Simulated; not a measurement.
# Ge on a Ga site in Ga2O3, part 2 of 4

A defect calculation: Ge on a Ga site in Ga2O3, supercell of 40 sites.

DFT PBE, scalar-relativistic, plane waves, PAW. Earlier steps stand in the parts before.

### 3 The relaxation

The input, input.yaml:

```yaml
crystal:
  lattice:
    - [6.14023671, -1.52378368, 0.0]
    - [6.14023671, 1.52378368, 0.0]
    - [-1.38413089, 0.0, 5.65034886]
  atoms:
    - { symbol: Ga, position: [0.3411617, 0.3411617, 0.68526966] }
    - { symbol: Ga, position: [0.6588383, 0.6588383, 0.31473034] }
    - { symbol: Ga, position: [0.9095256, 0.9095256, 0.205214] }
    - { symbol: Ga, position: [0.0904744, 0.0904744, 0.794786] }
    - { symbol: O, position: [0.50353087, 0.50353087, 0.74333591] }
    - { symbol: O, position: [0.49646913, 0.49646913, 0.25666409] }
    - { symbol: O, position: [0.82662894, 0.82662894, 0.43676984] }
    - { symbol: O, position: [0.17337106, 0.17337106, 0.56323016] }
    - { symbol: O, position: [0.16450498, 0.16450498, 0.10915408] }
    - { symbol: O, position: [0.83549502, 0.83549502, 0.89084592] }
basis:
  ecutwfc: 420
kpoints:
  mp_grid: { grid: [10, 10, 6] }
hamiltonian:
  xc: pbe
scf:
  occupations: { method: gaussian, width: 0.02 }
output:
  forces: true
  stress: true
  eigenvalues: true
relax:
  adjacent_minimum: "off"
  f_tol: 0.005
  max_steps: 80
  cell: { stress_tol: 0.05 }
```

On the command line:

```sh
$ dft run input.yaml --threads 4 --pin off --max-ram 8192MiB --backend cpu --events-out ev --progress --plain --runs-dir out
```

What it wrote:

```text
Warning: RAYON_NUM_THREADS=4 ignored (pool sized by the plan → 4); use --threads N
basis.fft_grid_basis auto: the FFT boxes are laid along the combinations [[1, -1, 0], [0, 1, 0], [0, 0, 1]] of the cell's own vectors, 3.048, 6.326 and 5.817 Å long. The dense box has 24×45×40 points. Along the cell's own vectors, as sized, it would have 45×45×40, 1.88 times as many. Of the 4 symmetry operations that the crystal satisfies within crystal.symmetry.tolerance (time reversal apart; of a slab, those that keep its plane) the dense box along the cell's own vectors carries 4, and the one as laid loses 2 of those. basis.fft_grid_basis: typed keeps the cell's own vectors: state it where this run's energies or levels are differenced outside the engine with another run's, or held beside a run that keeps those vectors.
Engine: dft, aarch64-unknown-linux-gnu
Pseudopotentials: kind: paw
Pseudopotential: Ga, paw, valence charge 13, recommended cutoff 420 eV (normal), Ga.paw
Pseudopotential: O, paw, valence charge 6, recommended cutoff 420 eV (normal), O.paw
Functional definition: PBE
  parameter kappa = 0.804
  parameter beta = 0.06672455060314922
  exchange = pbe_x(kappa = kappa, mu = beta*pi^2/3)
  correlation = pbe_c(beta = beta)
Crystal: 10 atoms, lattice volume = 105.734 Å³
Basis set: ecut = 420 eV, 2047 PW (Γ), FFT grids on a1−a2, a2, a3, exchange–correlation on 48×90×80 points (8 copies of the dense FFT grid, shifted against one another)
Bands: 54, of which v1, the nominal top of the filled ones, is band 44 counted from 1 (43 counted from 0)
Symmetry: 4 space group operations
Space group: C2/m (ITA 12), of the structure as read, at distance tolerance 4.7e-5 Å
k-points: 172 of 600
Non-local potential: Ga, projectors of the file, l = 0: 2, l = 1: 2, l = 2: 3, l = 3: 1
Non-local potential: O, projectors of the file, l = 0: 2, l = 1: 2, l = 2: 1
PAW form: soft (Blöchl's): semilocal exchange-correlation on the pseudo side does not see the compensation charge
PAW one-centre angular grid: Ga, 590 points (default); XC on 64 Gauss nodes
PAW one-centre angular grid: O, 110 points (default); XC on 64 Gauss nodes
Initial density: superposition of atomic densities (neutral atoms: chi_scale 0, normalization atom), corrected by the library's trained network
Initial wavefunctions: pseudopotential atomic-orbital guess
Functional: x = pbe(κ = 0.804, μ = 0.2195149727645171), c = pbe(β = 0.06672455060314922)
SCF iter   1: F=—  HF=-18540.039215 eV  |F-HF|=—  |Δ(HF+E_count)|=         —  Δρ=1.11e-3  dr2=4.15e-4  ethr=1.77e-3  ⟨swp⟩=6.1  Hψ=34070  notcnv=0  defer=19
preconditioner: auto → Resta (q_TF=auto, 2.646 Å⁻¹)  ε∞=4.7  [insulator: Δε(μ)=2.301 eV  Ē_g=17.726 eV  σ=0.020 eV  W_gap=1.00  n_scr=34 (ndim 8)  ℏωp=33.9 eV  f_vac=0.015  D(μ)=0.00/eV (n_scr^D=0)  ε∞_Penn≈4.7]
SCF iter   2: F=—  HF=-18540.040247 eV  |F-HF|=—  |Δ(HF+E_count)|=   1.03e-3  Δρ=5.88e-4  dr2=1.33e-4  ethr=4.72e-7  ⟨swp⟩=2.8  Hψ=19394  notcnv=0  defer=463
SCF iter   3: F=—  HF=-18540.040692 eV  |F-HF|=—  |Δ(HF+E_count)|=   4.45e-4  Δρ=2.21e-4  dr2=3.68e-5  ethr=1.51e-7  ⟨swp⟩=2.0  Hψ=16175  notcnv=0  defer=463
SCF iter   4: F=—  HF=-18540.040795 eV  |F-HF|=—  |Δ(HF+E_count)|=   1.03e-4  Δρ=6.23e-5  dr2=3.62e-6  ethr=4.18e-8  ⟨swp⟩=2.0  Hψ=15173  notcnv=0  defer=463
SCF iter   5: F=—  HF=-18540.040798 eV  |F-HF|=—  |Δ(HF+E_count)|=   2.77e-6  Δρ=2.85e-5  dr2=8.35e-7  ethr=4.11e-9  ⟨swp⟩=2.0  Hψ=15004  notcnv=0  defer=463
SCF iter   6: F=—  HF=-18540.040798 eV  |F-HF|=—  |Δ(HF+E_count)|=   3.65e-7  Δρ=1.46e-5  dr2=1.75e-7  ethr=9.49e-10  ⟨swp⟩=2.0  Hψ=16004  notcnv=0  defer=463
SCF iter   7: F=-18540.040798 eV  HF=-18540.040798 eV  |F-HF|=7.89e-9  |Δ(HF+E_count)|=   4.58e-8  Δρ=3.91e-6  dr2=1.03e-8  ethr=1.14e-10  ⟨swp⟩=9.0  Hψ=38451  notcnv=0
SCF 1 converged in 7 iterations: F = -18540.040798 eV  dr2 = 1.03e-8
relax step   1: F+E_penalty+E_count = -18540.04079803 eV  Δ(F+E_penalty+E_count) = +0.000e0 eV  max|allowed force component| = 1.520e-1 eV/Å  Δτ_max = 0.0000 Å  P = +6.744 GPa  Ω = 105.734 Å³  (7 SCF iters, dr2 threshold 1.00e-7 eV, accepted)
[... from here on, the SCF cycles and remarks between the steps are left out ...]
relax step   2: F+E_penalty+E_count = -18540.09213154 eV  Δ(F+E_penalty+E_count) = -5.133e-2 eV  max|allowed force component| = 8.979e-2 eV/Å  Δτ_max = 0.0124 Å  P = +2.634 GPa  Ω = 107.975 Å³  energy of the carried Pulay correction = -1.064e-2 eV  (6 SCF iters, dr2 threshold 1.00e-6 eV, accepted)
relax step   3: F+E_penalty+E_count = -18540.09796339 eV  Δ(F+E_penalty+E_count) = -5.832e-3 eV  max|allowed force component| = 2.333e-2 eV/Å  Δτ_max = 0.0038 Å  P = +0.135 GPa  Ω = 109.375 Å³  energy of the carried Pulay correction = -1.717e-2 eV  (6 SCF iters, dr2 threshold 1.00e-6 eV, accepted)
relax step   4: F+E_penalty+E_count = -18540.09783338 eV  Δ(F+E_penalty+E_count) = +1.300e-4 eV  max|allowed force component| = 1.601e-2 eV/Å  Δτ_max = 0.0032 Å  P = -0.019 GPa  Ω = 109.450 Å³  energy of the carried Pulay correction = -1.752e-2 eV  (6 SCF iters, dr2 threshold 1.96e-7 eV, accepted)
relax step   5: F+E_penalty+E_count = -18540.09794214 eV  Δ(F+E_penalty+E_count) = -1.088e-4 eV  max|allowed force component| = 9.070e-3 eV/Å  Δτ_max = 0.0029 Å  P = +0.000 GPa  Ω = 109.440 Å³  energy of the carried Pulay correction = -1.748e-2 eV  (6 SCF iters, dr2 threshold 1.60e-8 eV, accepted)
relax step   6: F+E_penalty+E_count = -18540.09795122 eV  Δ(F+E_penalty+E_count) = -9.083e-6 eV  max|allowed force component| = 1.630e-3 eV/Å  Δτ_max = 0.0009 Å  P = +0.001 GPa  Ω = 109.440 Å³  energy of the carried Pulay correction = -1.747e-2 eV  (5 SCF iters, dr2 threshold 5.14e-9 eV, accepted)
relax step   7: F+E_penalty+E_count = -18540.11885716 eV  Δ(F+E_penalty+E_count) = -2.091e-2 eV  max|allowed force component| = 1.755e-3 eV/Å  Δτ_max = 0.0000 Å  P = +0.302 GPa  Ω = 109.440 Å³  stress off target by 3.25e-1 GPa  SCF on the basis re-selected at this cell (its energy is not comparable with the rows above)  (8 SCF iters)
relax step   8: F+E_penalty+E_count = -18540.11812693 eV  Δ(F+E_penalty+E_count) = +7.302e-4 eV  max|allowed force component| = 1.456e-3 eV/Å  Δτ_max = 0.0024 Å  P = +0.012 GPa  Ω = 109.638 Å³  energy of the carried Pulay correction = -9.285e-4 eV  (5 SCF iters, dr2 threshold 2.65e-7 eV, accepted)
relax step   9: F+E_penalty+E_count = -18540.11913105 eV  Δ(F+E_penalty+E_count) = -1.004e-3 eV  max|allowed force component| = 1.567e-3 eV/Å  Δτ_max = 0.0000 Å  P = +0.018 GPa  Ω = 109.638 Å³  stress off target by 2.13e-2 GPa  SCF on the basis re-selected at this cell (its energy is not comparable with the rows above)  (6 SCF iters)
basis re-selected at this cell: Δ(F+E_penalty+E_count) = -1.004e-3 eV, ΔP = +0.006 GPa vs the last step (what re-selecting the basis moved, of the pressure what is left beyond the Pulay correction that the steps carried, after the strain that the cell walked since its last selection, with what the two solves' SCF thresholds leave and, on support functions, any second-order correction that the steps lacked; it is no measure of the basis error at this ecutwfc). This SCF's stress stands 2.13e-2 GPa from its target on what of the cell is left free (relax.cell.stress_tol is 5.00e-2 GPa) and its largest allowed force component is 1.57e-3 eV/Å (relax.f_tol is 5.00e-3 eV/Å): within both
SCF converged after 6 iterations
Free energy (F): -18540.119131 eV
Harris-Foulkes:  -18540.119131 eV  (|F-HF|=5.82e-11)
Internal energy: -18540.119131 eV  (E = F + TS)
E sigma→0 (E₀):  -18540.119131 eV
Fermi energy:    8.565084 eV
--- Per-component energies (eV) ---
  E_band       = -146.322692
  E_kinetic    = 1514.175845
  E_local      = -9271.242736  (includes V_loc(G=0)·N_el)
  E_nonlocal   = 2020.201716
  E_hartree    = 4150.812827
  E_xc         = -710.597936
  E_vxc        = -787.666423  (∫ρ·V_xc dr)
  E_paw        = -8942.042469  (= ΣΔE_a)
  E_vpaw       = -1923.431383  (= ΣTr[D̂ρ^β])
  E_aug_tail   = 0.014301  (compensation charges beyond the density's cutoff)
  E_ewald      = -7301.440680
  E_smearing   = -0.000000  (= −TS)
  E_closure    = -0.000000  (closes the sum)
  Σ components = -18540.119131   (vs F -18540.119131, Δ=0.00e0)
--- Forces (eV/Å), atoms counted from 1 ---
  atom   1  Ga     0.00083964     0.00000000     0.00097488
  atom   2  Ga    -0.00083964     0.00000000    -0.00097488
  atom   3  Ga     0.00156716     0.00000000     0.00018796
  atom   4  Ga    -0.00156716     0.00000000    -0.00018796
  atom   5  O      0.00081257     0.00000000     0.00010544
  atom   6  O     -0.00081257     0.00000000    -0.00010544
  atom   7  O     -0.00044314     0.00000000    -0.00052708
  atom   8  O      0.00044314     0.00000000     0.00052708
  atom   9  O      0.00025886     0.00000000     0.00005436
  atom  10  O     -0.00025886     0.00000000    -0.00005436
  max |Σ_I F_I| component: 2.17e-19 eV/Å
--- Stress (GPa, compression-positive) ---
        0.021283       0.000000      -0.000635
        0.000000       0.018933       0.000000
       -0.000635       0.000000       0.013938
  P = ⅓ Tr σ = 0.0181 GPa (0.181 kbar)
--- Band table (eV; the first three rows and the last of 172) ---
  k-point 0: bands = ["-11.0494", "-10.0014", "-9.9727", "-9.8699", "-9.4256", "-9.4235", "-5.4230", "-5.3943", "-5.3897", "-5.3322", "-5.2423", "-5.2420", "-5.2268", "-5.2262", "-5.1670", "-5.0612", "-5.0491", "-5.0457", "-5.0276", "-5.0133", "-5.0065", "-4.9694", "-4.9580", "-4.8426", "-4.7148", "-4.6451", "0.7458", "1.7811", "2.8639", "3.5613", "4.1807", "4.9775", "5.1097", "5.4225", "5.6418", "5.6991", "5.9657", "6.0136", "6.5847", "6.8621", "6.9026", "7.0932", "7.2732", "7.5382", "9.5708", "12.9338", "13.8526", "14.0265", "15.1165", "15.9732", "16.5573", "16.7760", "18.5475", "19.5822"]
[... 3 lines left out ...]
--- Relaxed structure (7 steps of the walk, 7 accepted, 2 SCFs on fresh bases) ---
  F+E_penalty+E_count = -18540.11913105 eV   max|allowed force component| = 1.567e-3 eV/Å   (the final SCF, on the basis selected at the relaxed cell)
  cell:  # Å, volume = 109.6382 Å³
    - [6.227097127617754, -1.5416465138300153, 0.006223632365004087]
    - [6.227097127617754, 1.5416465138300153, 0.006223632365004076]
    - [-1.3979838564444114, -1.9513873347016262e-17, 5.7089373084894515]
  atoms:
    - { symbol: Ga, position: [0.34149696358015824, 0.34149696358015824, 0.6858233299015918] }
    - { symbol: Ga, position: [0.6585030364198416, 0.6585030364198416, 0.3141766700984083] }
    - { symbol: Ga, position: [0.9100736978040758, 0.9100736978040758, 0.20527225592479684] }
    - { symbol: Ga, position: [0.08992630219592443, 0.08992630219592442, 0.7947277440752032] }
    - { symbol: O, position: [0.5039752981456236, 0.5039752981456236, 0.7433114351630156] }
    - { symbol: O, position: [0.49602470185437625, 0.49602470185437625, 0.25668856483698443] }
    - { symbol: O, position: [0.8263047174308944, 0.8263047174308944, 0.43566575083852105] }
    - { symbol: O, position: [0.1736952825691056, 0.1736952825691056, 0.5643342491614791] }
    - { symbol: O, position: [0.1635091200595831, 0.1635091200595831, 0.10920193769363866] }
    - { symbol: O, position: [0.8364908799404169, 0.8364908799404169, 0.8907980623063612] }
```

It took 2.1 min on 4 threads of Arm Neoverse V2, shared host; peak memory 0.99 GiB.

Step by step:

```csv
step,E - E(step 1) (eV/cell),largest force component (eV/Å),pressure (GPa),volume (Å³)
1,0.0000,0.1520,6.74,105.73
2,-0.0513,0.0898,2.63,107.98
3,-0.0572,0.0233,0.14,109.37
4,-0.0570,0.0160,-0.02,109.45
5,-0.0571,0.0091,0.00,109.44
6,-0.0572,0.0016,0.00,109.44
7,-0.0781,0.0018,0.30,109.44
8,-0.0773,0.0015,0.01,109.64
9,-0.0783,0.0016,0.02,109.64
```

Step 1 is the start. Steps 7, 9 each repeat the geometry before them on a plane-wave basis chosen anew, so the energy can jump there without any move.

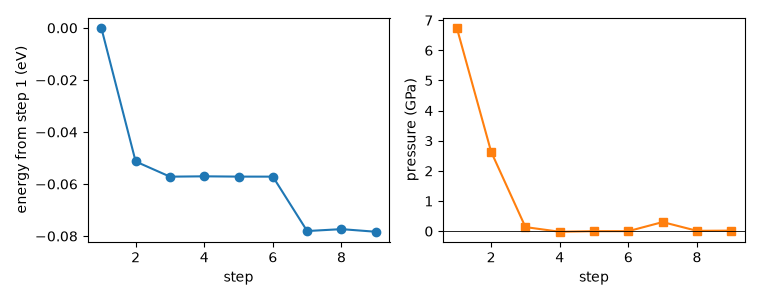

Energy and pressure along the relaxation.

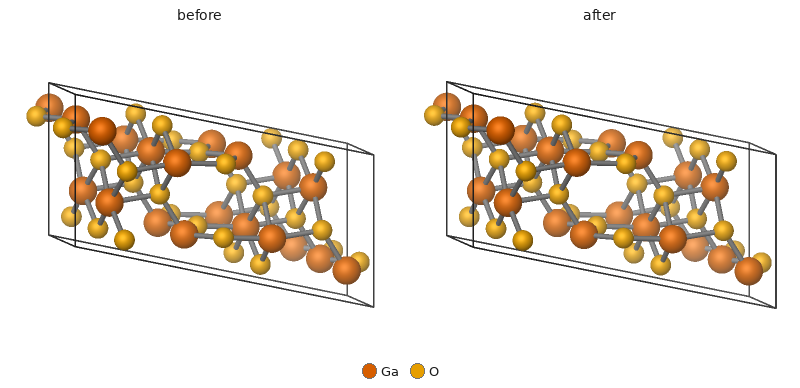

The structure before (left) and after (right) the relaxation, drawn at the same scale.

Lengths and angles in the start's conventional setting:

|  | before | after | change |
| --- | --- | --- | --- |
| a (Å) | 12.280 | 12.454 | +1.4 % |
| b (Å) | 3.048 | 3.083 | +1.2 % |
| c (Å) | 5.817 | 5.878 | +1.0 % |
| β (°) | 103.76 | 103.70 | -0.1 % |
| volume (Å³/atom) | 10.57 | 10.96 | +3.7 % |
| shortest distance (Å) | 1.838 | 1.858 | +1.1 % |
| space group (0.01 Å) | C2/m | C2/m | same |

Forces and stress were held to the start's 4 operations: a distortion of lower symmetry was not tested.

(Continued in part 3 of 4.)
